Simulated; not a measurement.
# Ta4N5: interstitial F, part 2 of 3

What does interstitial F do to the electrons of Ta4N5? The defect is relaxed in a supercell and its densities are compared with the perfect crystal's.

DFT PBE, scalar-relativistic, plane waves, PAW.

**4. The neutral defect**

input.yaml reads:

```yaml
crystal:
  lattice:
    - [3.43627, -3.43627, -6.412429]
    - [-3.436271, 3.436271, -6.412429]
    - [6.872541, 6.872541, -4.274953]
  atoms:
    - { symbol: Ta, position: [0.3446492635, 0.5287450394, 0.1885523947] }
    - { symbol: Ta, position: [0.3406444405, 0.524436166, 0.6936886898] }
    - { symbol: Ta, position: [0.6746064992, 0.861249561, 0.1993063744] }
    - { symbol: Ta, position: [0.6820432291, 0.8550366716, 0.6945121006] }
    - { symbol: Ta, position: [0.0075874431, 0.1924569868, 0.1923198418] }
    - { symbol: Ta, position: [0.0144260071, 0.1822351954, 0.6852987741] }
    - { symbol: Ta, position: [0.6620284505, 0.2811789599, 0.0879194112] }
    - { symbol: Ta, position: [0.6514719948, 0.2813531534, 0.5870511251], spin: 0.2 }
    - { symbol: Ta, position: [0.9941128421, 0.604429362, 0.0899173347] }
    - { symbol: Ta, position: [0.9996710561, 0.6060600545, 0.5897435477] }
    - { symbol: Ta, position: [0.3291757077, 0.9458940751, 0.0924346959] }
    - { symbol: Ta, position: [0.3432259388, 0.9455129216, 0.5864064689] }
    - { symbol: Ta, position: [0.6735862752, 0.0569242199, 0.4086360852] }
    - { symbol: Ta, position: [0.661713132, 0.0475360901, 0.920392468] }
    - { symbol: Ta, position: [0.0134060805, 0.3768336886, 0.4149273226] }
    - { symbol: Ta, position: [0.0032748696, 0.3935598719, 0.9096315079] }
    - { symbol: Ta, position: [0.323499068, 0.7232791419, 0.411756239] }
    - { symbol: Ta, position: [0.3317519577, 0.7233230099, 0.9083133828] }
    - { symbol: Ta, position: [0.9865798844, 0.8087340294, 0.3059902204] }
    - { symbol: Ta, position: [0.9858813839, 0.7998639606, 0.8109894471] }
    - { symbol: Ta, position: [0.3272245231, 0.1426250688, 0.3017342987] }
    - { symbol: Ta, position: [0.3190589168, 0.1428501382, 0.8081696743] }
    - { symbol: Ta, position: [0.647878465, 0.48247815, 0.3008060263] }
    - { symbol: Ta, position: [0.6570476583, 0.4697634537, 0.8020050827] }
    - { symbol: "N", position: [0.4997577521, 0.5013356086, -0.0042774825] }
    - { symbol: "N", position: [0.4927546275, 0.5008168566, 0.4965745503] }
    - { symbol: "N", position: [0.829871328, 0.8303636246, 0.0039932714] }
    - { symbol: "N", position: [0.8331008284, 0.8310335237, 0.5011579287], spin: 0.2 }
    - { symbol: "N", position: [0.1650071884, 0.1666892677, -0.0003693578] }
    - { symbol: "N", position: [0.2203844272, 0.1903535672, 0.495868949], spin: 0.2 }
    - { symbol: "N", position: [0.1609030942, 0.7646764835, 0.1062069982] }
    - { symbol: "N", position: [0.1634068098, 0.7678310846, 0.6102113227] }
    - { symbol: "N", position: [0.4933172606, 0.1050960514, 0.1085099114] }
    - { symbol: "N", position: [0.504033306, 0.0920056785, 0.6115001029] }
    - { symbol: "N", position: [0.8248262429, 0.4343146743, 0.1038238105] }
    - { symbol: "N", position: [0.8310853304, 0.420914025, 0.604826377] }
    - { symbol: "N", position: [0.5123121975, 0.2942366278, 0.2948132287] }
    - { symbol: "N", position: [0.5067904566, 0.2894044578, 0.8008273565] }
    - { symbol: "N", position: [0.842166479, 0.6239630116, 0.2995370633] }
    - { symbol: "N", position: [0.8375581755, 0.6242251944, 0.8016706156] }
    - { symbol: "N", position: [0.1686669837, 0.9625122142, 0.3017394763] }
    - { symbol: "N", position: [0.17496331, 0.9588538206, 0.7961151497] }
    - { symbol: "N", position: [0.8270052433, 0.0407609676, 0.1965710519] }
    - { symbol: "N", position: [0.8043175314, 0.0339707518, 0.7252677239], spin: 0.2 }
    - { symbol: "N", position: [0.1580703659, 0.372210323, 0.2009162633] }
    - { symbol: "N", position: [0.1519256658, 0.3692955281, 0.7027361563] }
    - { symbol: "N", position: [0.4874064645, 0.7127664669, 0.1983103301] }
    - { symbol: "N", position: [0.4945805918, 0.7047753189, 0.698492652] }
    - { symbol: "N", position: [0.1646110551, 0.5678994161, 0.3889406584] }
    - { symbol: "N", position: [0.1749536415, 0.562344452, 0.8943768292] }
    - { symbol: "N", position: [0.5013622652, 0.8998959344, 0.3935342181] }
    - { symbol: "N", position: [0.4979309542, 0.8991176944, 0.894171717] }
    - { symbol: "N", position: [0.8212415361, 0.2604693802, 0.3760429974], spin: 0.2 }
    - { symbol: "N", position: [0.8356206799, 0.2330968348, 0.888892773] }
    - { symbol: F, position: [0.9824424369, 0.0964817714, 0.5212731598], spin: 0.2 }
magnetization:
  spin_polarized: true
basis:
  ecutwfc: 420
  fft_grid_basis: typed
kpoints:
  mp_grid: { grid: [2, 2, 1] }
hamiltonian:
  xc: pbe
  pseudopotentials: { kind: paw }
scf:
  occupations: { method: gaussian, width: 0.05 }
output:
  forces: true
  stress: false
  eigenvalues: true
  bader: true
  write_density: true
  volumetric_format: npy
  populations: true
```

The run is started by

```sh
> dft run input.yaml --threads 8 --pin off --max-ram 16384MiB --backend cpu --events-out ev --progress --plain --runs-dir out
```

Log:

```text
Warning: RAYON_NUM_THREADS=8 ignored (pool sized by the plan → 8); use --threads N
Engine: dft, x86_64-unknown-linux-gnu
Pseudopotentials: kind: paw
Pseudopotential: Ta, paw, valence charge 13, recommended cutoff 420 eV (normal), Ta.paw
Pseudopotential: N, paw, valence charge 5, recommended cutoff 420 eV (normal), N.paw
Pseudopotential: F, paw, valence charge 7, recommended cutoff 420 eV (normal), F.paw
Functional definition: PBE
  parameter kappa = 0.804
  parameter beta = 0.06672455060314922
  exchange = pbe_x(kappa = kappa, mu = beta*pi^2/3)
  correlation = pbe_c(beta = beta)
Crystal: 55 atoms, lattice volume = 605.741 Å³
Basis set: ecut = 420 eV, 11849 PW (Γ), exchange–correlation on 108×108×144 points (8 copies of the dense FFT grid, shifted against one another)
Bands: 291, of which v1, the nominal top of the filled ones, is band 235 counted from 1 (234 counted from 0)
Symmetry: 1 space group operations
Space group: P1 (ITA 1), of the structure as read, at distance tolerance 8.5e-5 Å
Magnetic group: BNS 1.1 (UNI 1), of the structure as read, at distance tolerance 8.5e-5 Å
k-points: 4
Non-local potential: Ta, projectors of the file, l = 0: 3, l = 1: 2, l = 2: 2, l = 3: 1
Non-local potential: N, projectors of the file, l = 0: 2, l = 1: 2, l = 2: 1
Non-local potential: F, projectors of the file, l = 0: 2, l = 1: 2, l = 2: 1
PAW form: soft (Blöchl's): semilocal exchange-correlation on the pseudo side does not see the compensation charge
PAW one-centre angular grid: Ta, 590 points (default); XC on 64 Gauss nodes
PAW one-centre angular grid: N, 110 points (default); XC on 64 Gauss nodes
PAW one-centre angular grid: F, 110 points (default); XC on 64 Gauss nodes
Initial density: superposition of atomic densities (chi_scale 0.1, normalization cell, long waves kept (reshape's long-wave potential 0.59 eV rms))
Starting moments: Σ|m| = 1.2 μB on 6 of 55 sites
Initial wavefunctions: pseudopotential atomic-orbital guess
Functional: x = pbe(κ = 0.804, μ = 0.2195149727645171), c = pbe(β = 0.06672455060314922)
SCF iter   1: F=—  HF=-250724.864767 eV  |F-HF|=—  |Δ(HF+E_count)|=         —  Δρ=9.63e-2 (↑9.63e-2 ↓9.15e-2)  dr2=4.45e2  dr2_m=1.06e-1  M=0.120 μB ∫|m|=0.391 μB  β_m=0.30  ethr=3.10e-3  ⟨swp⟩=6.0  Hψ=8576  notcnv=0  defer=132
Mixer restart at iter 1: flushing history
preconditioner: auto → Resta (q_TF=auto, 2.614 Å⁻¹)  ε∞=7.3  [insulator: Δε(μ)=0.063 eV  Ē_g=10.027 eV  σ=0.050 eV  W_gap=0.63  n_scr=192 (ndim 8)  ℏωp=25.1 eV  f_vac=0.000  D(μ)=9.68/eV (n_scr^D=46)  ε∞_Penn≈7.3]
spin=Collinear: Resta preconditioning applied to the charge; magnetization (m = ρ↑ − ρ↓) channel mixes plain (no charge-response kernel on spin).
SCF iter   2: F=—  HF=-250741.857376 eV  |F-HF|=—  |Δ(HF+E_count)|=    1.70e1  Δρ=2.79e-2 (↑2.79e-2 ↓2.65e-2)  dr2=2.92e1  dr2_m=4.07e-1  M=0.600 μB ∫|m|=0.995 μB  β_m=0.32  ethr=3.10e-3  ⟨swp⟩=6.1  Hψ=9366  notcnv=0  defer=389
[... 1 line left out ...]
spin=Collinear: Kerker preconditioning applied to the charge; magnetization (m = ρ↑ − ρ↓) channel mixes plain (no charge-response kernel on spin).
[... 5 lines left out ...]
spin=Collinear: Resta preconditioning applied to the charge; magnetization (m = ρ↑ − ρ↓) channel mixes plain (no charge-response kernel on spin).
[... 7 lines left out ...]
SCF iter  14: F=—  HF=-250757.456102 eV  |F-HF|=—  |Δ(HF+E_count)|=   6.13e-7  Δρ=2.87e-6 (↑2.83e-6 ↓2.87e-6)  dr2=4.76e-7  dr2_m=1.35e-10  M=0.000 μB ∫|m|=0.000 μB  β_m=0.81  ethr=4.77e-10  ⟨swp⟩=2.0  Hψ=3437  notcnv=0  defer=396
SCF iter  15: F=—  HF=-250757.456102 eV  |F-HF|=—  |Δ(HF+E_count)|=   1.08e-7  Δρ=1.14e-6 (↑1.14e-6 ↓1.11e-6)  dr2=6.97e-8  dr2_m=4.52e-11  M=0.000 μB ∫|m|=0.000 μB  β_m=0.90  ethr=1.02e-10  ⟨swp⟩=2.0  Hψ=3182  notcnv=0  defer=396
SCF iter  16: F=-250757.456102 eV  HF=-250757.456102 eV  |F-HF|=3.44e-8  |Δ(HF+E_count)|=   2.24e-8  Δρ=8.37e-7 (↑8.37e-7 ↓8.19e-7)  dr2=4.28e-8  dr2_m=3.67e-12  M=0.000 μB ∫|m|=0.000 μB  ethr=1.49e-11  ⟨swp⟩=15.1  Hψ=14306  notcnv=0
SCF 1 converged in 16 iterations: F = -250757.456102 eV  dr2 = 4.28e-8
WARN: the starting moments were not kept: the SCF closed with an absolute magnetisation of 4.4e-6 μB, where they sum to 1.2 μB in size (6 sites). That is at most 0.1 of that sum. Measured as dr2_m measures the in/out step, that magnetisation stands 8.6e-13 eV from none, at or under the dr2_threshold of 1.0e-7 eV: it is no larger than a step whose dr2_m would equal this threshold. The system may hold no moment; this SCF shows only that its start led to no more than that. To try another start: raise the starting moments (crystal.atoms[].spin, magnetization.per_species, magnetization.initial_magnetization, or on a non-collinear deck that types none of these the spinor_matrix: blocks that start its atoms; where the total moment is fixed, keep their sum and leave initial_magnetization as it is; typed ones take the place of any that the run laid by itself, positive ones on a crystal's lanthanoids without a Hubbard term where scf.initial_density.shell_occupations: [] is typed) or, if the notice of its spin-set hold's release reads "site moments contracting" or "site moments show no strong build", lengthen the hold (scf.mixing.spin_hold: { on: { confirm: 4 } }). Each may lead to a state that holds a moment. A second SCF, from the converged charge density, with the starting moments and any scf.initial_density.shell_occupations laid on it anew, would have followed, and was not run: the deck does not ask for one (magnetization.retry_lost_moments is false, the default). To let it run, set magnetization.retry_lost_moments: true and run the deck again, where that key's refused combinations let it; where memory then withholds it, that run's warning says so.
SCF converged after 16 iterations
Magnetization: 0.0000 μB (234.5000 up, 234.5000 down)
Absolute magnetization: 0.0000 μB (∫|ρ↑−ρ↓|, with the PAW one-centre terms)
Spin contamination: 0.0000 ħ² per cell (⟨S²⟩ above its minimum at these occupations)
Per-site moments (μB) at R_I (Å): [(-1.0832064382729739e-8, 0.8553003603724822), (-4.891038387131533e-8, 0.8652592713118881), (-2.7455184225156084e-8, 0.8675515931669874), (6.729068123355991e-9, 0.8509387985424599), (-7.613200316573237e-10, 0.8554046465145636), (-1.1258094353536339e-7, 0.887685695480084), (-2.479978165874609e-8, 0.8511241275093806), (9.657785616932104e-8, 0.840413177103795), (9.431429793842081e-8, 0.8547253027137923), (-3.394746195455984e-8, 0.8615015370524992), (1.973998083750189e-8, 0.8568207461610972), (-2.7126857737207108e-8, 0.8376084196387017), (-7.638288963779352e-9, 0.8571055298836374), (4.579465002086076e-9, 0.842202951794034), (-9.138142336257035e-8, 0.8694947094013528), (-7.20954832637889e-8, 0.8586064447707574), (-1.8165433441904378e-8, 0.8557497897596827), (7.79585486234632e-9, 0.856804085338002), (-1.0896683168153179e-8, 0.8581481798578363), (-1.3944262736488659e-8, 0.8594193529378562), (-6.199046418450023e-8, 0.8581259514545369), (2.6602127479219878e-8, 0.8464177562999624), (-4.3925407598179894e-8, 0.8480289837261614), (3.806574966533964e-8, 0.8640590503727313), (8.456751030162125e-9, 0.8511241275093806), (-2.5992384252086295e-8, 0.840413177103795), (-4.015750481305091e-8, 0.842202951794034), (7.649874137769349e-8, 0.8509387985424599), (8.223427285750041e-9, 0.8464177562999624), (3.203761938634136e-7, 0.8376084196387017), (4.597084857988709e-9, 0.8962596942962153), (-9.232181432496253e-9, 0.8962711526801086), (-6.765993320262397e-9, 0.8756301151492654), (-3.3245101778899414e-9, 0.8575016955483868), (8.92576396782893e-9, 0.8662973233680659), (7.365231422344453e-11, 0.882158084109108), (1.7195145694031804e-8, 0.8738167330823376), (-3.254545305016609e-9, 0.8756771468155372), (2.918017334094148e-10, 0.8861939709417792), (6.43282052504238e-9, 0.8758656044963975), (-3.0741363597784577e-9, 0.8829009075723493), (1.2599130282624343e-8, 0.8891147997101664), (1.250374168077077e-8, 0.8735094507332485), (1.4081531779623074e-7, 0.8426103733454449), (1.3578664750829494e-9, 0.8892042109269094), (8.98646747309256e-9, 0.8955370532628439), (2.9601069003179044e-9, 0.8845663259077113), (5.6437531823405185e-9, 0.8895783732553814), (-6.2015226711408165e-9, 0.8694947094013528), (9.055892384408746e-9, 0.8669790701225776), (1.984684327068399e-8, 0.8755357073918845), (1.3644128524536638e-8, 0.8789014690801366), (9.714149162419822e-8, 0.8480289837261614), (1.5632099921816278e-8, 0.9023384931407885), (2.963124794359483e-7, 0.8874052600912058)]
Free energy (F): -250757.456102 eV
Harris-Foulkes:  -250757.456102 eV  (|F-HF|=3.44e-8)
Internal energy: -250757.455612 eV  (E = F + TS)
E sigma→0 (E₀):  -250757.455857 eV
Entropy (-TS):   -0.000490 eV (-0.009 meV/atom)
Fermi energy:    18.121452 eV
--- Per-component energies (eV) ---
  E_band       = -2030.738645
  E_kinetic    = 12969.457818
  E_local      = -19580.640557  (includes V_loc(G=0)·N_el)
  E_nonlocal   = 1787.638382
  E_hartree    = 6742.624104
  E_xc         = -7153.426756
  E_vxc        = -7329.205356  (∫ρ·V_xc dr)
  E_paw        = -205545.401801  (= ΣΔE_a)
  E_vpaw       = -3363.246614  (= ΣTr[D̂ρ^β])
  E_aug_tail   = 0.008795  (compensation charges beyond the density's cutoff)
  E_ewald      = -39977.715597
  E_smearing   = -0.000490  (= −TS)
  E_closure    = 0.000000  (closes the sum)
  Σ components = -250757.456102   (vs F -250757.456102, Δ=0.00e0)
--- Forces (eV/Å), atoms counted from 1 ---
  atom   1  Ta    -0.00081884     0.00012030    -0.00322272
  atom   2  Ta    -0.00330721     0.00113106    -0.00040651
  atom   3  Ta    -0.00274922     0.00684557    -0.00050903
  atom   4  Ta     0.00074001    -0.01383999     0.00825086
  atom   5  Ta    -0.00261230    -0.01859421     0.00053027
  atom   6  Ta     0.01092706     0.01034530    -0.00856244
  atom   7  Ta    -0.00854297    -0.02913640    -0.04291044
  atom   8  Ta     0.01290512     0.00038303    -0.00317838
  atom   9  Ta    -0.01648557     0.00497100     0.00497456
  atom  10  Ta     0.00195765     0.00881340    -0.00568374
  atom  11  Ta    -0.00679118     0.00342405     0.03682996
  atom  12  Ta     0.01108497     0.00531358     0.01123649
  atom  13  Ta    -0.00830311     0.00465144     0.00091066
  atom  14  Ta    -0.00383802    -0.00736522     0.02067413
  atom  15  Ta    -0.00630168     0.00915217     0.00295048
  atom  16  Ta     0.00243462    -0.01106810     0.03317928
  atom  17  Ta    -0.00942258    -0.00311391     0.00629426
  atom  18  Ta    -0.00384111     0.02121811    -0.04717445
  atom  19  Ta     0.00490014    -0.01180200    -0.00727939
  atom  20  Ta     0.01055507     0.00411693     0.00016840
  atom  21  Ta     0.00783384     0.01478766     0.01044134
  atom  22  Ta    -0.00764837    -0.00322435     0.00076676
  atom  23  Ta    -0.00642242    -0.00439896    -0.00404425
  atom  24  Ta    -0.00463133    -0.01431200    -0.00500733
  atom  25  N     -0.00035555     0.00771208     0.00713945
  atom  26  N      0.00320115     0.00587604    -0.00590126
  atom  27  N      0.01007519    -0.00467067    -0.00810480
  atom  28  N     -0.00828294    -0.00542033     0.00417130
  atom  29  N     -0.00781822     0.00322373     0.00498437
  atom  30  N     -0.00084148    -0.00823112    -0.01285336
  atom  31  N     -0.00189604    -0.00140053     0.00782752
  atom  32  N     -0.00796145     0.00034420     0.00280532
  atom  33  N      0.01192425    -0.00041025    -0.00616657
  atom  34  N      0.00075216    -0.00285057    -0.00196868
  atom  35  N     -0.00042634     0.01290210    -0.01045618
  atom  36  N      0.00052854     0.00132711     0.01245119
  atom  37  N      0.00089054    -0.00646815     0.00686310
  atom  38  N      0.00642705     0.01025642     0.00319030
  atom  39  N      0.00446684     0.00336737     0.00572413
  atom  40  N      0.00494538    -0.00503170    -0.00543664
  atom  41  N      0.00500940     0.01043358    -0.02197626
  atom  42  N      0.00103195     0.00580365     0.01163330
  atom  43  N      0.00095034     0.00020144     0.00668731
  atom  44  N     -0.01498540    -0.01203060    -0.00625579
  atom  45  N      0.00432727     0.00234492     0.00038187
  atom  46  N      0.00363220    -0.00413193    -0.01048196
  atom  47  N     -0.00258362    -0.00509718     0.00480168
  atom  48  N      0.00196137     0.00991019     0.00833128
  atom  49  N      0.00015186     0.00154848    -0.00763599
  atom  50  N     -0.00764667    -0.00299416    -0.00458660
  atom  51  N      0.00746291    -0.00539422    -0.00528900
  atom  52  N      0.01191573    -0.00912335    -0.01132296
  atom  53  N      0.01080403     0.00488036     0.00560616
  atom  54  N     -0.00132009     0.01354930    -0.00010217
  atom  55  F     -0.00806581     0.00118045     0.01671292
  max |Σ_I F_I| component: 1.03e-4 eV/Å
--- Band table (eV; the first three rows and the last of 8) ---
[... 4 lines left out ...]
--- Löwdin populations: 55 sites ---
  site symbol       q [e]    m [muB]
     0     Ta     12.0133    -0.0000
     1     Ta     12.0428    -0.0000
     2     Ta     12.0262    -0.0000
     3     Ta     11.9524    -0.0000
     4     Ta     12.0034    -0.0000
     5     Ta     11.9020    -0.0000
     6     Ta     11.9941    -0.0000
     7     Ta     11.9620     0.0000
     8     Ta     12.0324     0.0000
     9     Ta     12.0639    -0.0000
    10     Ta     12.0586     0.0000
    11     Ta     11.9743    -0.0000
    12     Ta     12.0437    -0.0000
    13     Ta     11.9790     0.0000
    14     Ta     11.9200    -0.0000
    15     Ta     12.0390    -0.0000
    16     Ta     12.0383    -0.0000
    17     Ta     11.9850     0.0000
    18     Ta     11.9935    -0.0000
    19     Ta     12.0076    -0.0000
    20     Ta     11.9981    -0.0000
    21     Ta     11.9848     0.0000
    22     Ta     11.9567    -0.0000
    23     Ta     11.9830     0.0000
    24      N      5.6482     0.0000
    25      N      5.6423    -0.0000
    26      N      5.6540    -0.0000
    27      N      5.6432     0.0000
    28      N      5.6471     0.0000
    29      N      5.6197     0.0000
    30      N      5.7629     0.0000
    31      N      5.7461    -0.0000
    32      N      5.7250    -0.0000
    33      N      5.7202    -0.0000
    34      N      5.7227     0.0000
    35      N      5.7565    -0.0000
    36      N      5.7388     0.0000
    37      N      5.7430    -0.0000
    38      N      5.7669    -0.0000
    39      N      5.7323     0.0000
    40      N      5.7369     0.0000
    41      N      5.7633     0.0000
    42      N      5.7292     0.0000
    43      N      5.7232     0.0000
    44      N      5.7532     0.0000
    45      N      5.7428     0.0000
    46      N      5.7483    -0.0000
    47      N      5.7630     0.0000
    48      N      5.7199    -0.0000
    49      N      5.7184     0.0000
    50      N      5.7445     0.0000
    51      N      5.7546     0.0000
    52      N      5.7372     0.0000
    53      N      5.7881     0.0000
    54      F      7.4267     0.0000
  spilling = 0.004110 (of n_electrons = 469.000000)
--- Bader charges: 55 sites ---
  site symbol  charge [e]  shift [e]    m [muB]
     0     Ta      2.0781     0.0002     0.0000
     1     Ta      2.0396     0.0001     0.0000
     2     Ta      2.0835     0.0002     0.0000
     3     Ta      2.1738     0.0009     0.0000
     4     Ta      2.1155     0.0005     0.0000
     5     Ta      2.1957     0.0007     0.0000
     6     Ta      2.1337     0.0008     0.0000
     7     Ta      2.1271     0.0005     0.0000
     8     Ta      2.0775     0.0004     0.0000
     9     Ta      2.0035     0.0004     0.0000
    10     Ta      2.0444     0.0002     0.0000
    11     Ta      2.1677     0.0012     0.0000
    12     Ta      2.0142     0.0003     0.0000
    13     Ta      2.1598     0.0017     0.0000
    14     Ta      2.1776     0.0004     0.0000
    15     Ta      2.0723     0.0005     0.0000
    16     Ta      2.0638     0.0002     0.0000
    17     Ta      2.1575     0.0006     0.0000
    18     Ta      2.1204     0.0004     0.0000
    19     Ta      2.0898     0.0002     0.0000
    20     Ta      2.1309     0.0007     0.0000
    21     Ta      2.1261     0.0005     0.0000
    22     Ta      2.1957     0.0015     0.0000
    23     Ta      2.1504     0.0004     0.0000
    24      N     -1.6029     0.0024     0.0000
    25      N     -1.6048     0.0026     0.0000
    26      N     -1.6013     0.0025     0.0000
    27      N     -1.5986     0.0024     0.0000
    28      N     -1.6084     0.0026     0.0000
    29      N     -1.4820     0.0020     0.0000
    30      N     -1.6924     0.0005     0.0000
    31      N     -1.6768     0.0006     0.0000
    32      N     -1.7085     0.0003     0.0000
    33      N     -1.6920     0.0004     0.0000
    34      N     -1.6919     0.0001     0.0000
    35      N     -1.6893     0.0003     0.0000
    36      N     -1.6790     0.0000     0.0000
    37      N     -1.6773     0.0003     0.0000
    38      N     -1.6708     0.0007     0.0000
    39      N     -1.7032     0.0000     0.0000
    40      N     -1.6948     0.0003     0.0000
    41      N     -1.7022     0.0005     0.0000
    42      N     -1.6900     0.0001     0.0000
    43      N     -1.6196     0.0005     0.0000
    44      N     -1.6959     0.0003     0.0000
    45      N     -1.6932     0.0003     0.0000
    46      N     -1.7093     0.0002     0.0000
    47      N     -1.7052     0.0005     0.0000
    48      N     -1.6875     0.0001     0.0000
    49      N     -1.7028     0.0001     0.0000
    50      N     -1.7013     0.0001     0.0000
    51      N     -1.6843     0.0003     0.0000
    52      N     -1.6449     0.0002     0.0000
    53      N     -1.6764     0.0010     0.0000
    54      F     -0.7121     0.0003     0.0000
  estimated error of the sums over rays = 8.2e-4 e
```

Wall time 3.4 min (8 threads of AMD EPYC 7R43 (Zen 3), shared host); peak memory 5.3 GiB.

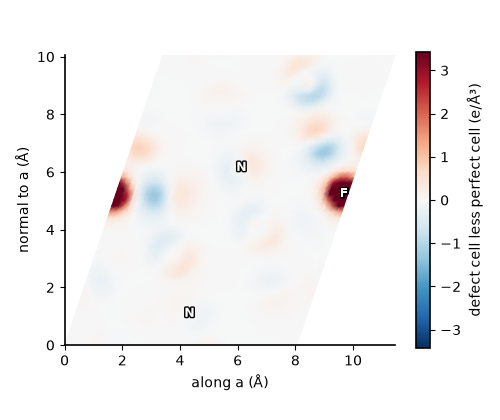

Density of the defect cell less that of the perfect one in a lattice plane of the grid's cell (edges 8.05 and 10.62 Å, at 0.092 of the third edge), which holds N and F; moved atoms show as pairs of gain and loss.

(Part 2 of 3 ends here.)
